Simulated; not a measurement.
# I_O in Ga2O3 (R-3c), charge +1, part 2 of 2

Aim: the structure, spin and electronic states of I_O in Ga2O3 (R-3c) with charge +1. The model is a cell of 80 host atoms with 1 O taken out and 1 I put in.

Plane-wave PAW DFT, PBEsol; relaxation and single points of a defect supercell at fixed charge in a uniform background.

So far: The starting structure; Geometry, PBEsol.

**3. Single point**

Level of this step: plane-wave PAW DFT, PBEsol; single point of a charged defect supercell on the structure relaxed with PBEsol; PAW set soft_1.

The relaxed structure is kept and the sampling changed to a 2×2×2 shifted mesh. This run also reports how far each state near the gap is spread.

The sampling is now a 2×2×2 shifted mesh.

Input file qp1.point/input.yaml:

```yaml
crystal:
  checkpoint: "../qp1.relax.run"
  host: checkpoint
total_charge: 1
basis:
  ecutwfc: 420
  xc_grid: 2
hamiltonian:
  xc: pbesol
  pseudopotentials: { kind: paw, paw: { folder: soft_1 }, xc_functional: pbe }
kpoints:
  mp_grid: { grid: [2, 2, 2], shift: [0.5, 0.5, 0.5] }
scf:
  occupations: { method: fermi_dirac, width: 0.01 }
  max_iter: 100
output:
  forces: true
  eigenvalues: true
  charged_corrections:
    epsilon: [4.48, 4.48, 4.34]
    static_epsilon: [13.08, 13.08, 18.82]
    defect_position: [0.625, 0.276392, 0.473608]
  eigenstates: { localisation: true }
  populations: true
  band_densities: [{ bands: [v1, v1] }, { bands: [c1, c1] }]
  write_density: true
  write_potential: true
  volumetric_format: npy
  elf: true
checkpoint:
  read: "../qp1.relax.run"
  write: "../qp1.point.run"
  compress: false
  write_wavefunctions: false
  write_every: 100000
```

Started as:

```
$ dft run input.yaml --threads 4 --pin off --max-ram 7536MiB --backend cpu --events-out ev --progress --plain --runs-dir out
```

Numbers of over 12 decimals in the logs are rounded to 6 here.

The program printed:

```text
[...]
crystal.checkpoint: the structure is that of <dir>, a `relax` run, at its step 6: its result, under pbesol at a charge of 1 e; 80 atoms read, 0 with a starting moment; crystal.structure_sha256 for this input is
[...]
Crystal: 80 atoms, lattice volume = 776.784 Å³
Basis set: ecut = 420 eV, 15215 PW (Γ), exchange–correlation on 144×144×144 points (8 copies of the dense FFT grid, shifted against one another)
Bands: 437, of which v1, the nominal top of the filled ones, is band 357 counted from 1 (356 counted from 0)
Symmetry: 1 space group operations
[...]
k-points: 4 of 8 (time reversal used)
[...]
Stability of the state it starts from, as read at its close in the unpolarized treatment: not read negative (Ritz values of 1 − χ₀K, real part plus size of imaginary part, from 1.0 to 1.4, by its mixing steps under no symmetry)
[...]
iter 1 solved again at ethr=7.28e-7 eV; its pass at ethr=3.10e-3 eV (dr2=5.20e-3 eV) is discarded
[...]
SCF iter   7: F=-153611.334062 eV  HF=-153611.334062 eV  |F-HF|=1.51e-8  |Δ(HF+E_count)|=   9.98e-9  Δρ=2.31e-6  dr2=3.73e-8  ethr=1.40e-11  ⟨swp⟩=9.8  Hψ=13369  notcnv=0
SCF 1 converged in 7 iterations: F = -153611.334062 eV  dr2 = 3.73e-8
[...]
SCF converged after 7 iterations
Free energy (F): -153611.334062 eV
[...]
Internal energy: -153611.334062 eV  (E = F + TS)
E sigma→0 (E₀):  -153611.334062 eV
Fermi energy:    11.408272 eV
[...]
--- Forces (eV/Å), atoms counted from 1 ---
  atom   1  Ga    -0.00479542    -0.00746863    -0.02058210
  atom   2  Ga     0.00693576    -0.00169583     0.01214874
  [... 12 atoms left out ...]
  atom  15  O     -0.02828985     0.01760717    -0.00825773
  [... 3 atoms left out ...]
  atom  19  O      0.02777203     0.04108335     0.01521098
  [... 22 atoms left out ...]
  atom  42  Ga     0.00774161    -0.00074161     0.02344806
  [... 3 atoms left out ...]
  atom  46  O      0.04155978     0.00163027    -0.00538610
  [... 1 atom left out ...]
  atom  48  I      0.02656189    -0.05023563    -0.00077256
  [... 4 atoms left out ...]
  atom  53  Ga    -0.00803257     0.01023585    -0.00997901
  atom  54  Ga    -0.00489383     0.01128852     0.01070928
  atom  55  O     -0.00083476     0.03441517     0.00735326
  [... 24 atoms left out ...]
  atom  80  O     -0.04920072    -0.00392645    -0.01432162
  max |Σ_I F_I| component: 1.26e-5 eV/Å
[...]
F Makov-Payne    = n/a  (the rows are of the electrons' constant alone; dft place-levels tells what screens the charge)
[...]
--- Band table (eV) ---
[...]
[... further k-points left out ...]
--- Löwdin populations: 80 sites ---
  site symbol       q [e]
     0     Ga     12.1584
     1     Ga     11.9680
  [... 12 atoms left out ...]
    14      O      6.6568
  [... 3 atoms left out ...]
    18      O      6.6598
  [... 22 atoms left out ...]
    41     Ga     12.1584
  [... 3 atoms left out ...]
    45      O      6.6414
  [... 1 atom left out ...]
    47      I     16.1860
  [... 4 atoms left out ...]
    52     Ga     12.1141
    53     Ga     12.1140
    54      O      6.6570
  [... 24 atoms left out ...]
    79      O      6.6599
  spilling = 0.002550 (of n_electrons = 714.000000)
--- Band densities, each state counted as filled ---
  window                                       electrons  max residual (eV)  cut levels
  bands: [v1, v1]                               2.000000             2.7e-9           0
  bands: [c1, c1]                               2.000000             8.9e-5           0
```

It took 1.7 min on 4 threads of Intel Xeon Platinum 8259CL at 2.50GHz (Skylake/Cascade Lake), shared host; peak memory 4.9 GiB.

Under PBEsol at a 2×2×2 shifted mesh the largest force component on this structure is 0.05 eV/Å.

From eigenstates.tsv, first k-point; energies on the run's zero. The participation number counts the atoms that a state is spread over, of 80; bands count from 0.

```csv
spin,band,energy (eV),occupation,participation,largest share on,share
both,351,9.251,2.00,38.4,O37,0.05
both,352,9.279,2.00,27.6,O55,0.10
both,353,9.289,2.00,24.1,O19,0.10
both,354,9.731,2.00,12.9,I48,0.22
both,355,10.065,2.00,9.9,I48,0.26
both,356,10.122,2.00,9.2,I48,0.28
both,357,12.670,0.00,78.6,Ga12,0.02
both,358,14.442,0.00,76.5,Ga42,0.02
both,359,14.704,0.00,15.9,Ga53,0.13
both,360,15.100,0.00,20.8,Ga42,0.11
both,361,15.433,0.00,54.5,Ga54,0.05
```

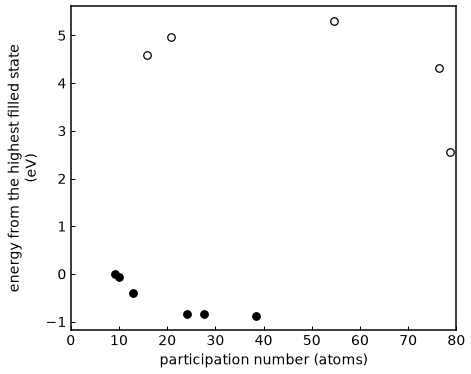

States next to the filling edge at the first k-point: energy against spread. Filled marks are occupied, open marks empty.

Under PBEsol at the first k-point of a 2×2×2 shifted mesh, the highest filled state is spread over 9 of 80 atoms, and the lowest empty one, 2.55 eV above it, is spread over 79 of 80 atoms.

Valence electrons by atom (Löwdin), nearest atoms first, with the excess over far atoms of the same element, which can also hold differences between inequivalent host sites (the log counts sites from 0):

```csv
atom,distance from the centre (Å),electrons,excess
I48,0.19,16.186,-
Ga53,2.35,12.114,0.147
Ga54,2.36,12.114,0.147
Ga1,2.47,12.158,0.192
Ga42,2.47,12.158,0.192
O80,2.67,6.660,0.018
O19,2.67,6.660,0.018
O15,2.84,6.657,0.015
```

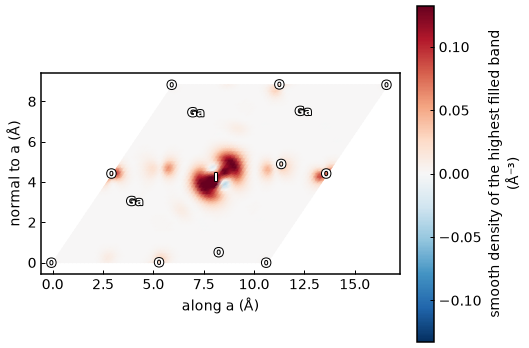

Smooth density of the highest filled band in the ac plane at fractional y = 0.276, through the centre, with atoms of Ga and O and I within 0.45 Å of it.

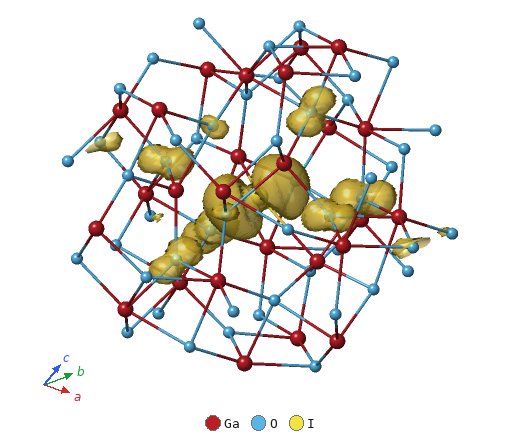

Surface of smooth density of the highest filled band = 0.041 Å⁻³, which holds about 50 % of the integral of its size. Atoms within 5.5 Å of the centre are drawn.

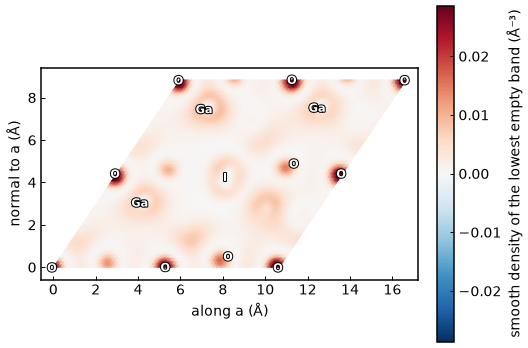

Smooth density of the lowest empty band in the ac plane at fractional y = 0.276, through the centre, with atoms of Ga and O and I within 0.45 Å of it.

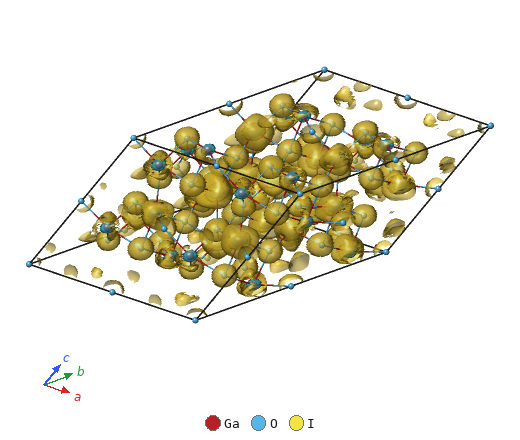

Surfaces of smooth density of the lowest empty band = ±0.005 Å⁻³, which hold about 50 % of the integral of its size. The two colours are the two signs. Bonds to atoms that aren't drawn are left out.

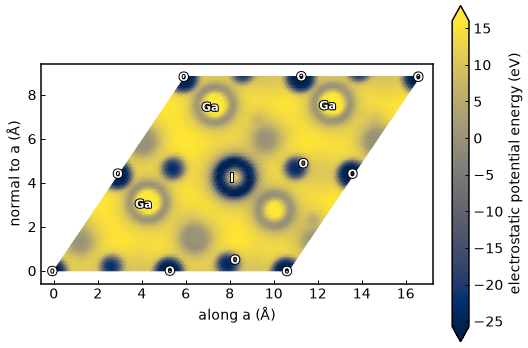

Electrostatic potential energy in the ac plane at fractional y = 0.276, through the centre, with atoms of Ga and O and I within 0.45 Å of it. With pseudopotentials it is smooth inside the atoms' cores, unlike the true potential.

From the caveats of place-levels on the PBEsol run of this state at a 2×2×2 shifted mesh, each cut to its opening words:

- charge +1: it parts from the run at its places by a charge that spreads by about 4 Å along one vector (1.4 Å or more is wide), by its potential at epsilon [4.48, 4.48, [...]

**4. Results**

```yaml
charge: +1
total_moment: none, the run has no spin polarisation
energy_gained_in_the_first_finished_relaxation_of_this_state_as_set_up: 13.91 eV, from the randomly displaced start
largest_displacement_from_the_ideal_sites: 0.55 Å
neighbours_of_i48: Ga 2.38, Ga 2.38, Ga 2.49, Ga 2.49, O 2.83, O 2.83, O 2.84, O 2.84, O 2.88, O 2.88 Å
move_of_i48_off_its_site: 0.19 Å
highest_filled_state_at_the_first_k_point: spread over 9 of 80 atoms
lowest_empty_state_at_the_first_k_point: 2.55 eV above it, spread over 79 of 80 atoms
```

What this shows: At charge +1 the cell relaxes by 13.91 eV from its start (a figure that depends in part on that start) in its first finished relaxation; after the last one (PBEsol) atoms stand up to 0.55 Å from the ideal sites; at the first k-point the highest filled state is spread over 9 of 80 atoms and the lowest empty one lies 2.55 eV above it. place-levels (PBEsol) holds charge +1 at 0 μB, and puts (+1/0) at 2.71 eV (with band filling) above the valence top, with a gap of 2.70 eV. The energy fell by 13.913 eV from the randomly displaced start; against the sites as typed, Ga42 ends farthest off, by 0.55 Å, once the mean shift is taken out. Against a neutral run at the same places, place-levels reads the difference in charge as wide (3.98 Å where it is widest against the cell, wide from 1.43 Å); the carrier so read can be that of either run. Keep in mind: PBEsol makes the gap too small and tends to spread out bound carriers; spin–orbit coupling, which can matter with heavy atoms, is left out.

[Logs are printed without paths, hosts, clocks, repeated set-up lines and the standing remarks that a program may print on its own settings, such as how far it seeks lower states.]

[Hosts, paths, dates, database ids (printed as entryN), source tags and the programs' standing remarks are cut or masked in the printed files.]

[A defect's name tells the site on which it was built; relaxed atoms can leave that site.]

[For some hosts the program warned that the k-mesh of the response run may be too coarse for force constants and the static dielectric constant; such warnings are not shown here.]
